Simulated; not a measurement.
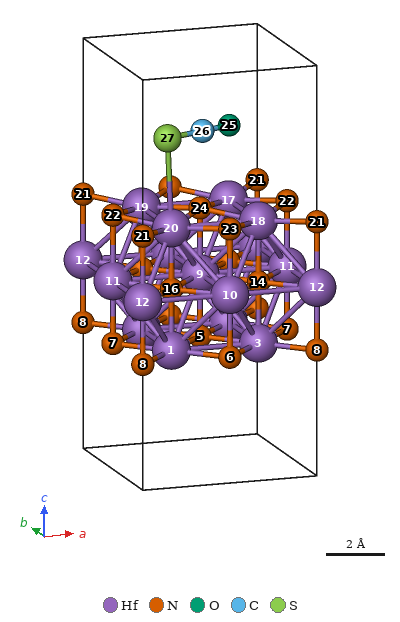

Figure 1. The starting structure (ball-and-stick view of the cell of the calculation, with the vacuum cut short, seen slightly off an axis; atoms are numbered from 1 in the order of the input). An atom can appear more than once, as a periodic image.

Geometry relaxation, with input and output: Hf₁₂CSN₁₂O (part 1 of 4)

The run: geometry relaxation of Hf₁₂CSN₁₂O (slab, 27 atoms in the cell). Method and program: DFT PBE+D3(BJ), scalar-relativistic, plane waves, PAW, no spin polarisation.

The structure derives from an entry of the Crystallography Open Database. The input holds or restrains some coordinates. Forces given for the steps count only the free coordinates. It belongs to a series of runs on one base structure; here: 1 COS a cell, flat, over a bridge Hf-N site. Figures and captions count atoms from 1; the log counts them from 0 in places.

## Input file
```yaml
crystal:
  lattice:
    - [6.3878118647, 0.0, 0.0]
    - [0.0, 6.3878118647, 0.0]
    - [0.0, 0.0, 22.5168650865]
  atoms:
    - { symbol: Hf, position: [0.25, 0.25, 0.3552892452] }
    - { symbol: Hf, position: [0.25, 0.75, 0.3552892452] }
    - { symbol: Hf, position: [0.75, 0.25, 0.3552892452] }
    - { symbol: Hf, position: [0.75, 0.75, 0.3552892452] }
    - { symbol: "N", position: [0.5, 0.5, 0.3552892452] }
    - { symbol: "N", position: [0.5, 0.0, 0.3552892452] }
    - { symbol: "N", position: [0.0, 0.5, 0.3552892452] }
    - { symbol: "N", position: [0.0, 0.0, 0.3552892452] }
    - { symbol: Hf, position: [0.5, 0.5, 0.4546772107] }
    - { symbol: Hf, position: [0.5, 0.0, 0.4546772107] }
    - { symbol: Hf, position: [0.0, 0.5, 0.4546772107] }
    - { symbol: Hf, position: [0.0, 0.0, 0.4546772107] }
    - { symbol: "N", position: [0.75, 0.75, 0.4522586747] }
    - { symbol: "N", position: [0.75, 0.25, 0.4522586747] }
    - { symbol: "N", position: [0.25, 0.75, 0.4522586747] }
    - { symbol: "N", position: [0.25, 0.25, 0.4522586747] }
    - { symbol: Hf, position: [0.75, 0.75, 0.5496113794] }
    - { symbol: Hf, position: [0.75, 0.25, 0.5496113794] }
    - { symbol: Hf, position: [0.25, 0.75, 0.5496113794] }
    - { symbol: Hf, position: [0.25, 0.25, 0.5496113794] }
    - { symbol: "N", position: [0.0, 0.0, 0.5590353849] }
    - { symbol: "N", position: [0.0, 0.5, 0.5590353849] }
    - { symbol: "N", position: [0.5, 0.0, 0.5590353849] }
    - { symbol: "N", position: [0.5, 0.5, 0.5590353849] }
    - { symbol: O, position: [0.625, 0.375, 0.6958217443] }
    - { symbol: C, position: [0.4457876474, 0.3014169243, 0.6958217443] }
    - { symbol: S, position: [0.2124429888, 0.2055946397, 0.6958217443] }
basis:
  ecutwfc: 420
kpoints:
  mp_grid: { grid: [3, 3, 1] }
hamiltonian:
  xc: pbe
  dispersion: d3bj
scf:
  occupations: { method: gaussian, width: 0.1 }
output:
  forces: true
  eigenvalues: true
  write_density: true
  write_potential: true
  elf: true
  volumetric_format: npy
relax:
  adjacent_minimum: "off"
  f_tol: 0.04
  max_steps: 100
  constraints: [{ sites: [0, 1, 2, 3, 4, 5, 6, 7] }]
efield:
  axis: 3
  dipole_correction: true
  ramp_width: 0.04
```

Machine: 4 threads of Arm Neoverse V2, 24 GiB of memory available, shared host.

Command:
```bash
dft run input.yaml --threads 4 --pin off --max-ram 10240MiB --backend cpu --events-out ev --progress --plain --runs-dir out
```

## Log
```
Engine: dft, aarch64-unknown-linux-gnu
Pseudopotentials: kind: paw
Pseudopotential: Hf, paw, valence charge 26, recommended cutoff 420 eV (normal), Hf.paw
Pseudopotential: N, paw, valence charge 5, recommended cutoff 420 eV (normal), N.paw
Pseudopotential: O, paw, valence charge 6, recommended cutoff 420 eV (normal), O.paw
Pseudopotential: C, paw, valence charge 4, recommended cutoff 420 eV (normal), C.paw
Pseudopotential: S, paw, valence charge 6, recommended cutoff 420 eV (normal), S.paw
Functional definition: PBE
  parameter kappa = 0.804
  parameter beta = 0.06672455060314922
  exchange = pbe_x(kappa = kappa, mu = beta*pi^2/3)
  correlation = pbe_c(beta = beta)
Crystal: 27 atoms, lattice volume = 918.781 Å³
Basis set: ecut = 420 eV, 17951 PW (Γ), exchange–correlation on 90×90×320 points (8 copies of the dense FFT grid, shifted against one another)
Bands: 233, of which v1, the nominal top of the filled ones, is band 194 counted from 1 (193 counted from 0)
Symmetry: 1 space group operations
Space group: P1 (ITA 1), of the structure as read, at distance tolerance 9.7e-5 Å
k-points: 5 of 9 (time reversal used)
Non-local potential: Hf, projectors of the file, l = 0: 3, l = 1: 2, l = 2: 2, l = 3: 3
Non-local potential: N, projectors of the file, l = 0: 2, l = 1: 2, l = 2: 1
Non-local potential: O, projectors of the file, l = 0: 2, l = 1: 2, l = 2: 1
Non-local potential: C, projectors of the file, l = 0: 2, l = 1: 2, l = 2: 1
Non-local potential: S, projectors of the file, l = 0: 2, l = 1: 2, l = 2: 2
PAW form: soft (Blöchl's): semilocal exchange-correlation on the pseudo side does not see the compensation charge
PAW one-centre angular grid: Hf, 590 points (default); XC on 64 Gauss nodes
PAW one-centre angular grid: N, 110 points (default); XC on 64 Gauss nodes
PAW one-centre angular grid: O, 110 points (default); XC on 64 Gauss nodes
PAW one-centre angular grid: C, 110 points (default); XC on 64 Gauss nodes
PAW one-centre angular grid: S, 110 points (default); XC on 64 Gauss nodes
Initial density: superposition of atomic densities (neutral atoms: chi_scale 0, normalization atom), corrected by the library's trained network
Initial wavefunctions: pseudopotential atomic-orbital guess
Functional: x = pbe(κ = 0.804, μ = 0.2195149727645171), c = pbe(β = 0.06672455060314922)
SCF iter   1: F=—  HF=-195022.919598 eV  |F-HF|=—  |Δ(HF+E_count)|=         —  Δρ=4.36e-3  dr2=8.51e-1  ethr=1.77e-3  p=-0.164 e·Å  D=-3.23e-2 V/Å  ΔV_dip=0.73 eV  dr2_dipole=4.63e-1  V_vac-E_F(+/−)=3.42/2.69 eV  ⟨swp⟩=7.0  Hψ=5204  notcnv=0  defer=16
efield: sawtooth ramp at fractional position 0.0056 (placed from the atoms, in the widest stretch of the axis that holds none; the zero of the levels goes with the place), width 0.0400; the density the first Hamiltonian is built on has a dipole p = -0.164 e·Å; the dipole correction subtracts the counter field D = -3.23e-2 V/Å, which shifts the + side's vacuum level by +0.73 eV against the − side's; the planar-averaged density in the ramp window peaks in size at 4.6e-5 e/Å³
preconditioner: auto → LDOS  [insulator: Δε(μ)=0.299 eV  Ē_g=17.010 eV  σ=0.100 eV  W_gap=0.97  n_scr=220 (ndim 8)  ℏωp=23.4 eV  f_vac=0.600  D(μ)=0.97/eV (n_scr^D=2)  ε∞_Penn≈2.9  β→1.0]
SCF iter   2: F=—  HF=-195022.865240 eV  |F-HF|=—  |Δ(HF+E_count)|=   5.44e-2  Δρ=6.01e-3  dr2=8.58e-1  ethr=2.19e-4  p=0.046 e·Å  D=9.15e-3 V/Å  ΔV_dip=-0.21 eV  dr2_dipole=3.02e-1  V_vac-E_F(+/−)=2.80/3.01 eV  ⟨swp⟩=2.0  Hψ=2115  notcnv=0  defer=150
SCF iter   3: F=—  HF=-195022.804460 eV  |F-HF|=—  |Δ(HF+E_count)|=   6.08e-2  Δρ=1.48e-3  dr2=2.22e-1  ethr=2.19e-4  p=-0.029 e·Å  D=-5.64e-3 V/Å  ΔV_dip=0.13 eV  dr2_dipole=1.70e-1  V_vac-E_F(+/−)=3.00/2.87 eV  ⟨swp⟩=2.0  Hψ=1671  notcnv=0  defer=121
SCF iter   4: F=—  HF=-195022.797663 eV  |F-HF|=—  |Δ(HF+E_count)|=   6.80e-3  Δρ=1.49e-3  dr2=1.13e-1  ethr=5.72e-5  p=0.002 e·Å  D=3.42e-4 V/Å  ΔV_dip=-0.01 eV  dr2_dipole=7.75e-2  V_vac-E_F(+/−)=2.91/2.92 eV  ⟨swp⟩=1.0  Hψ=1098  notcnv=0  defer=112
SCF iter   5: F=—  HF=-195022.786893 eV  |F-HF|=—  |Δ(HF+E_count)|=   1.08e-2  Δρ=3.29e-4  dr2=6.75e-3  ethr=2.91e-5  p=0.039 e·Å  D=7.68e-3 V/Å  ΔV_dip=-0.17 eV  dr2_dipole=5.14e-3  V_vac-E_F(+/−)=2.82/2.99 eV  ⟨swp⟩=2.0  Hψ=1517  notcnv=0  defer=112
SCF iter   6: F=—  HF=-195022.786137 eV  |F-HF|=—  |Δ(HF+E_count)|=   7.56e-4  Δρ=3.06e-4  dr2=4.22e-3  ethr=1.74e-6  p=0.054 e·Å  D=1.07e-2 V/Å  ΔV_dip=-0.24 eV  dr2_dipole=2.02e-3  V_vac-E_F(+/−)=2.79/3.03 eV  ⟨swp⟩=2.0  Hψ=1953  notcnv=0  defer=114
SCF iter   7: F=—  HF=-195022.786011 eV  |F-HF|=—  |Δ(HF+E_count)|=   1.26e-4  Δρ=1.57e-4  dr2=7.69e-4  ethr=1.09e-6  p=0.052 e·Å  D=1.03e-2 V/Å  ΔV_dip=-0.23 eV  dr2_dipole=2.01e-4  V_vac-E_F(+/−)=2.79/3.03 eV  ⟨swp⟩=1.8  Hψ=1152  notcnv=0  defer=116
SCF iter   8: F=—  HF=-195022.785986 eV  |F-HF|=—  |Δ(HF+E_count)|=   2.44e-5  Δρ=7.93e-5  dr2=1.86e-4  ethr=1.98e-7  p=0.054 e·Å  D=1.07e-2 V/Å  ΔV_dip=-0.24 eV  dr2_dipole=5.52e-5  V_vac-E_F(+/−)=2.79/3.03 eV  ⟨swp⟩=2.0  Hψ=1474  notcnv=0  defer=116
SCF iter   9: F=—  HF=-195022.785988 eV  |F-HF|=—  |Δ(HF+E_count)|=   1.66e-6  Δρ=2.92e-5  dr2=4.05e-5  ethr=4.79e-8  p=0.054 e·Å  D=1.06e-2 V/Å  ΔV_dip=-0.24 eV  dr2_dipole=2.41e-5  V_vac-E_F(+/−)=2.80/3.04 eV  ⟨swp⟩=2.0  Hψ=1574  notcnv=0  defer=116
SCF iter  10: F=-195022.785971 eV  HF=-195022.785989 eV  |F-HF|=1.74e-5  |Δ(HF+E_count)|=   7.42e-7  Δρ=1.12e-5  dr2=1.10e-5  ethr=1.03e-8  p=0.055 e·Å  D=1.07e-2 V/Å  ΔV_dip=-0.24 eV  dr2_dipole=9.51e-6  V_vac-E_F(+/−)=2.80/3.04 eV  ⟨swp⟩=24.2  Hψ=14189  notcnv=0
WARN: efield: at this solve's end the planar-averaged density reaches 1.50e-5 e/Å³ inside the ramp window [0.9611, 0.0900] (bound 1e-5 e/Å³); the window's nearer edge stands 5.97 Å from this solve's nearest atom along the axis. Its work functions, free energy, forces, stress, dipole, levels and responses can be off, and this figure does not tell by how much. A short vacuum, a low `basis.ecutwfc` or `basis.ecutrho_ratio` and negative occupations (`scf.occupations.method`) can put density there. See the manual's quickstart, § The vacuum guard
SCF 1 converged in 10 iterations: F = -195022.785971 eV  dr2 = 1.10e-5
  greatest PAW one-centre occupation: 0.998 electrons in one spin orbital (limit 2), on the Hf atom at site 0 (counted from 0), in its partial waves of l = 0
relax step   1: F+E_penalty+E_count = -195022.78597150 eV  Δ(F+E_penalty+E_count) = +0.000e0 eV  max|allowed force component| = 4.191e0 eV/Å  Δτ_max = 0.0000 Å  (10 SCF iters, dr2 threshold 4.00e-5 eV, accepted)
Initial density: handed on by an earlier stage of this run
Initial wavefunctions: those handed on with the density
iter 1 solved again at ethr=3.18e-5 eV; its pass at ethr=3.10e-3 eV (dr2=1.24e-1 eV) is discarded
SCF iter   1: F=—  HF=-195023.061354 eV  |F-HF|=—  |Δ(HF+E_count)|=         —  Δρ=4.08e-3  dr2=1.01e-1  ethr=3.18e-5  p=0.055 e·Å  D=1.07e-2 V/Å  ΔV_dip=-0.24 eV  dr2_dipole=6.04e-3  V_vac-E_F(+/−)=2.79/3.03 eV  ⟨swp⟩=2.8  Hψ=4674  notcnv=0  defer=103
efield: sawtooth ramp at fractional position 0.0056 (handed on by an earlier solve), width 0.0400; the density the first Hamiltonian is built on has a dipole p = 0.055 e·Å; the dipole correction subtracts the counter field D = 1.07e-2 V/Å, which shifts the + side's vacuum level by -0.24 eV against the − side's; the planar-averaged density in the ramp window peaks in size at 1.5e-5 e/Å³
preconditioner: auto → LDOS  [insulator: Δε(μ)=0.207 eV  Ē_g=17.043 eV  σ=0.100 eV  W_gap=0.85  n_scr=220 (ndim 8)  ℏωp=23.4 eV  f_vac=0.599  D(μ)=3.82/eV (n_scr^D=6)  ε∞_Penn≈2.9  β→1.0]
SCF iter   2: F=—  HF=-195023.039844 eV  |F-HF|=—  |Δ(HF+E_count)|=   2.15e-2  Δρ=1.73e-3  dr2=3.43e-2  ethr=2.60e-5  p=0.092 e·Å  D=1.80e-2 V/Å  ΔV_dip=-0.41 eV  dr2_dipole=2.36e-3  V_vac-E_F(+/−)=2.64/3.04 eV  ⟨swp⟩=3.0  Hψ=2478  notcnv=0  defer=103
SCF iter   3: F=—  HF=-195023.034735 eV  |F-HF|=—  |Δ(HF+E_count)|=   5.11e-3  Δρ=7.39e-4  dr2=9.05e-3  ethr=8.85e-6  p=0.080 e·Å  D=1.58e-2 V/Å  ΔV_dip=-0.36 eV  dr2_dipole=9.12e-5  V_vac-E_F(+/−)=2.68/3.04 eV  ⟨swp⟩=3.0  Hψ=2026  notcnv=0  defer=104
SCF iter   4: F=—  HF=-195023.033277 eV  |F-HF|=—  |Δ(HF+E_count)|=   1.46e-3  Δρ=2.64e-4  dr2=8.40e-4  ethr=2.33e-6  p=0.081 e·Å  D=1.60e-2 V/Å  ΔV_dip=-0.36 eV  dr2_dipole=8.91e-6  V_vac-E_F(+/−)=2.68/3.04 eV  ⟨swp⟩=2.0  Hψ=1868  notcnv=0  defer=104
SCF iter   5: F=—  HF=-195023.033307 eV  |F-HF|=—  |Δ(HF+E_count)|=   3.00e-5  Δρ=1.26e-4  dr2=1.79e-4  ethr=2.16e-7  p=0.082 e·Å  D=1.62e-2 V/Å  ΔV_dip=-0.36 eV  dr2_dipole=1.38e-5  V_vac-E_F(+/−)=2.67/3.04 eV  ⟨swp⟩=3.0  Hψ=2121  notcnv=0  defer=104
SCF iter   6: F=-195023.033312 eV  HF=-195023.033363 eV  |F-HF|=5.12e-5  |Δ(HF+E_count)|=   5.63e-5  Δρ=7.24e-5  dr2=7.45e-5  ethr=2.58e-8  p=0.082 e·Å  D=1.62e-2 V/Å  ΔV_dip=-0.37 eV  dr2_dipole=1.24e-5  V_vac-E_F(+/−)=2.67/3.03 eV  ⟨swp⟩=22.0  Hψ=14449  notcnv=0
WARN: efield: at this solve's end the planar-averaged density reaches 1.45e-5 e/Å³ inside the ramp window [0.9611, 0.0900] (bound 1e-5 e/Å³); the window's nearer edge stands 5.97 Å from this solve's nearest atom along the axis. Its work functions, free energy, forces, stress, dipole, levels and responses can be off, and this figure does not tell by how much. A short vacuum, a low `basis.ecutwfc` or `basis.ecutrho_ratio` and negative occupations (`scf.occupations.method`) can put density there. See the manual's quickstart, § The vacuum guard
SCF 2 converged in 6 iterations: F = -195023.033312 eV  dr2 = 7.45e-5
[... from here on the iterations of each SCF are left out, up to the last one ...]
relax step   2: F+E_penalty+E_count = -195023.03331189 eV  Δ(F+E_penalty+E_count) = -2.473e-1 eV  max|allowed force component| = 1.384e0 eV/Å  Δτ_max = 0.1949 Å  (6 SCF iters, dr2 threshold 1.00e-4 eV, accepted)
[... from here on the SCF iterations and repeated set-up lines of each step are left out, up to the last step ...]
SCF 3 converged in 6 iterations: F = -195023.104729 eV  dr2 = 4.29e-5
relax step   3: F+E_penalty+E_count = -195023.10472944 eV  Δ(F+E_penalty+E_count) = -7.142e-2 eV  max|allowed force component| = 7.803e-1 eV/Å  Δτ_max = 0.1947 Å  (6 SCF iters, dr2 threshold 1.00e-4 eV, accepted)
SCF 4 converged in 7 iterations: F = -195023.135342 eV  dr2 = 2.96e-5
relax step   4: F+E_penalty+E_count = -195023.13534231 eV  Δ(F+E_penalty+E_count) = -3.061e-2 eV  max|allowed force component| = 4.467e-1 eV/Å  Δτ_max = 0.1941 Å  (7 SCF iters, dr2 threshold 6.64e-5 eV, accepted)
SCF 5 converged in 7 iterations: F = -195023.162975 eV  dr2 = 4.73e-5
relax step   5: F+E_penalty+E_count = -195023.16297498 eV  Δ(F+E_penalty+E_count) = -2.763e-2 eV  max|allowed force component| = 4.334e-1 eV/Å  Δτ_max = 0.1961 Å  (7 SCF iters, dr2 threshold 6.34e-5 eV, accepted)
SCF 6 converged in 7 iterations: F = -195023.197476 eV  dr2 = 5.81e-5
relax step   6: F+E_penalty+E_count = -195023.19747648 eV  Δ(F+E_penalty+E_count) = -3.450e-2 eV  max|allowed force component| = 5.902e-1 eV/Å  Δτ_max = 0.1953 Å  (7 SCF iters, dr2 threshold 6.15e-5 eV, accepted)
SCF 7 converged in 8 iterations: F = -195023.236855 eV  dr2 = 1.69e-5
relax step   7: F+E_penalty+E_count = -195023.23685494 eV  Δ(F+E_penalty+E_count) = -3.938e-2 eV  max|allowed force component| = 5.796e-1 eV/Å  Δτ_max = 0.1950 Å  (8 SCF iters, dr2 threshold 1.00e-4 eV, accepted)
SCF 8 converged in 8 iterations: F = -195023.269854 eV  dr2 = 2.87e-5
relax step   8: F+E_penalty+E_count = -195023.26985382 eV  Δ(F+E_penalty+E_count) = -3.300e-2 eV  max|allowed force component| = 4.669e-1 eV/Å  Δτ_max = 0.1950 Å  (8 SCF iters, dr2 threshold 1.00e-4 eV, accepted)
SCF 9 converged in 8 iterations: F = -195023.288726 eV  dr2 = 2.52e-5
relax step   9: F+E_penalty+E_count = -195023.28872620 eV  Δ(F+E_penalty+E_count) = -1.887e-2 eV  max|allowed force component| = 3.076e-1 eV/Å  Δτ_max = 0.1942 Å  (8 SCF iters, dr2 threshold 1.00e-4 eV, accepted)
SCF 10 converged in 10 iterations: F = -195023.324693 eV  dr2 = 2.05e-5
relax step  10: F+E_penalty+E_count = -195023.32469267 eV  Δ(F+E_penalty+E_count) = -3.597e-2 eV  max|allowed force component| = 6.689e-1 eV/Å  Δτ_max = 0.2000 Å  (10 SCF iters, dr2 threshold 4.11e-5 eV, accepted)
SCF 11 converged in 18 iterations: F = -195023.381715 eV  dr2 = 4.17e-5
relax step  11: F+E_penalty+E_count = -195023.38171544 eV  Δ(F+E_penalty+E_count) = -5.702e-2 eV  max|allowed force component| = 1.414e0 eV/Å  Δτ_max = 0.1950 Å  (18 SCF iters, dr2 threshold 1.00e-4 eV, accepted)
SCF 12 converged in 13 iterations: F = -195023.349771 eV  dr2 = 4.38e-6
relax step  12: F+E_penalty+E_count = -195023.34977081 eV  Δ(F+E_penalty+E_count) = +3.194e-2 eV  max|allowed force component| = 2.034e0 eV/Å  Δτ_max = 0.1951 Å  (13 SCF iters, dr2 threshold 1.00e-4 eV, rejected (line search))
SCF 13 converged in 14 iterations: F = -195023.483820 eV  dr2 = 2.01e-8
relax step  13: F+E_penalty+E_count = -195023.48382025 eV  Δ(F+E_penalty+E_count) = -1.021e-1 eV  max|allowed force component| = 8.236e-1 eV/Å  Δτ_max = 0.0950 Å  (14 SCF iters, accepted)
SCF 14 converged in 11 iterations: F = -195023.552859 eV  dr2 = 2.03e-5
relax step  14: F+E_penalty+E_count = -195023.55285857 eV  Δ(F+E_penalty+E_count) = -6.904e-2 eV  max|allowed force component| = 8.676e-1 eV/Å  Δτ_max = 0.0971 Å  (11 SCF iters, dr2 threshold 1.00e-4 eV, accepted)
SCF 15 converged in 7 iterations: F = -195023.581789 eV  dr2 = 4.91e-5
```

The PBE+D3(BJ) relaxation behind this (27 atoms in its input) took 18 min of wall time on 4 threads of Arm Neoverse V2. The machine was shared, and the program was a development build.
